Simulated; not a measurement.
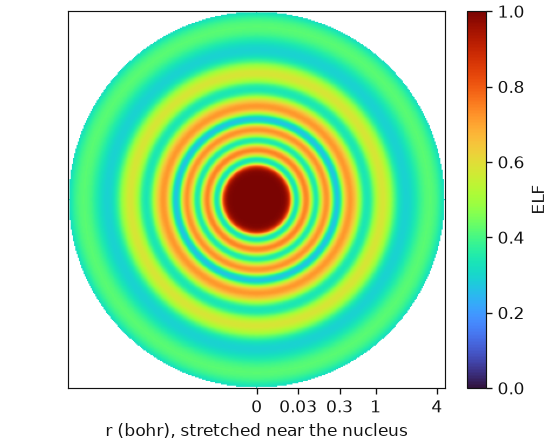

Fig. 1: The electron localisation function as a disc about the nucleus, with the radius drawn as r to the power 0.3. Rings of low ELF, its minima, lie near r = 0.026, 0.10, 0.28, 0.79 and 2.2 bohr and part the shells. Its maxima away from the nucleus lie near 0.055 bohr (0.74), 0.17 bohr (0.72), 0.45 bohr (0.72), 1.2 bohr (0.58) and 3.5 bohr (0.42).

## Re: atomic calculation

System: atomic rhenium (Re) in the configuration [Xe] 4f14 5d5 6s2.
Method: scalar-relativistic Kohn-Sham, LDA (Slater exchange, Perdew-Wang correlation), spin-unpolarised, spherical densities, finite nucleus (the in-house radial solver).

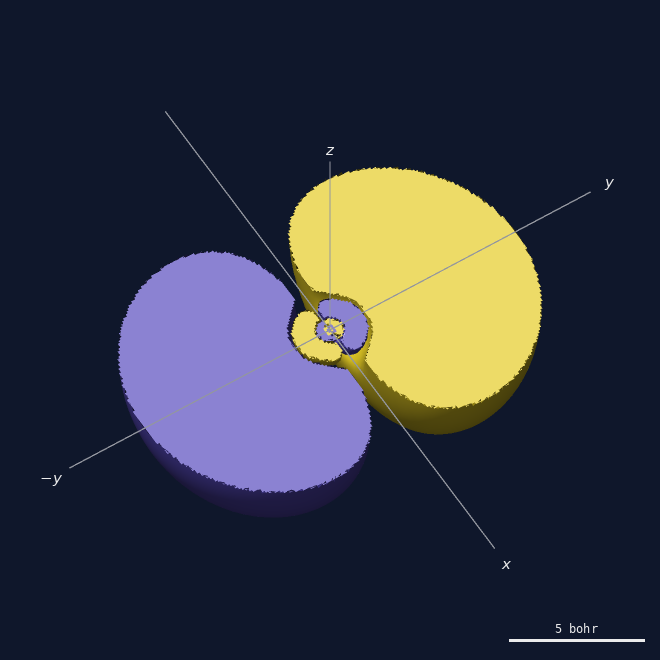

Fig. 2: The 6p(y) orbital. The surface of constant |ψ| that holds about 90 % of the electron is drawn, yellow where ψ is positive and blue where it is negative, with the half in front of the xy plane cut away and the cut face painted. The radial function comes from the spherical calculation and is multiplied by a real spherical harmonic; the overall sign is chosen so that the largest lobe of P(r) is positive; at the scalar-relativistic level it is the large component. It has the nodal plane xz and 4 radial nodes, at r = 0.0776, 0.225, 0.548 and 1.48 bohr; only the outer 2 can be made out at this scale. The outermost maximum of P² lies at 3.62 bohr, ⟨r⟩ = 4.61 bohr, 90 % of the charge lies within 7.13 bohr, and the eigenvalue is −1.43 eV (the orbital is empty).

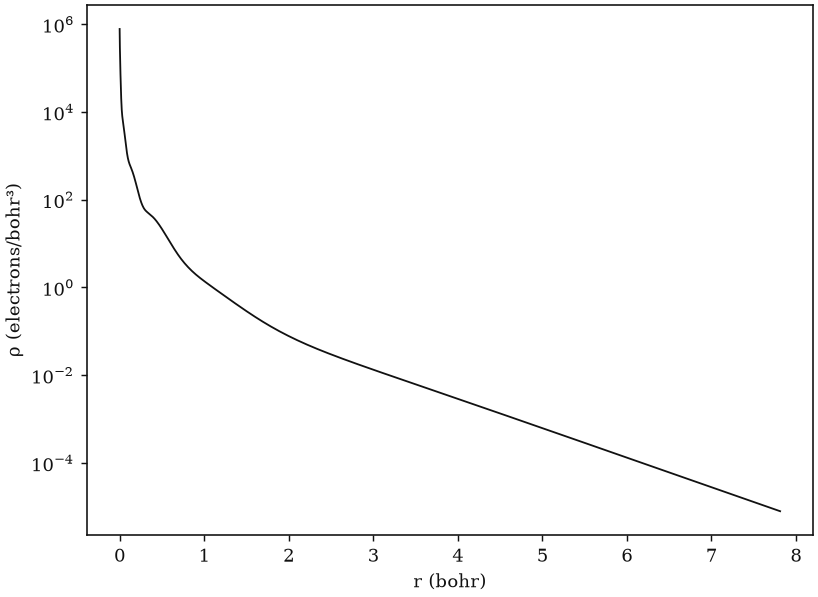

Fig. 3: The electron density ρ(r) on a logarithmic scale. The density falls from 780000 electrons/bohr³ at the inner end (r = 0.00067 bohr) to 0.001 at r = 4.69 bohr, a common measure of the size of an atom or ion. The steps in the slope mark the shells; the radial density has its minima at 0.023, 0.10 and 0.29 bohr.

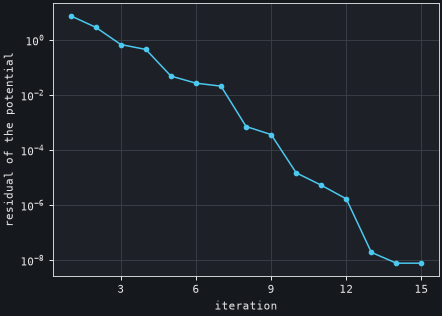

Fig. 4: Convergence: residual of the potential against the iteration. The residual falls almost steadily, with no more than small rises or pauses. It goes from 7.8 to 8.0×10⁻⁹ in 15 steps.

These pictures come from the run below.

## The input
```
Z 75
configuration [Xe] 4f14 5d5 6s2 6p0 7s0
relativity scalar-relativistic
functional lda,pw
spin unpolarised
nucleus finite rms 5.3698 fm
c 137.035999084
```

Energies in input and log are in hartree, lengths in bohr (the nuclear radius in fm).

Launched within a batch (the task file carries these settings):
```bash
python <driver script> task.json out
```

## The program's output
```
1s      1   2.0000       -2630.39734289
2s      1   2.0000        -456.14001421
2p      1   6.0000        -398.34739927
3s      1   2.0000        -105.58868139
3p      1   6.0000         -88.53944644
3d      1  10.0000         -69.14091587
4s      1   2.0000         -22.00855860
4p      1   6.0000         -16.41131429
4d      1  10.0000          -9.37788024
4f      1  14.0000          -1.56557161
5s      1   2.0000          -3.14081492
5p      1   6.0000          -1.73516260
5d      1   5.0000          -0.20480748
6s      1   2.0000          -0.22606496
6p      1   0.0000          -0.05269005
7s      1   0.0000          -0.00106337
Etot -16679.81885911906
Ekin 18420.467912650867
Encl -41291.04650144321
Eh 6511.496585111883
Exc -320.73685543859597
err 7.964843291947577e-09
it 15
```

## Results in brief

- outcome: converged
- total energy: −16679.8189 hartree
- kinetic energy: 18420.4679 hartree
- electron–nucleus energy: −41291.0465 hartree
- Hartree energy: 6511.4966 hartree
- exchange–correlation energy: −320.736855 hartree
- radius at density 0.001 e/bohr³: 4.69 bohr
- SCF iterations: 15
- hardware: 1 thread of Arm Neoverse V2, 23 GiB of memory available, shared host

Run time: the run behind this needed 0.15 s on one thread of Arm Neoverse V2. The machine was shared with other jobs, which can slow a run.
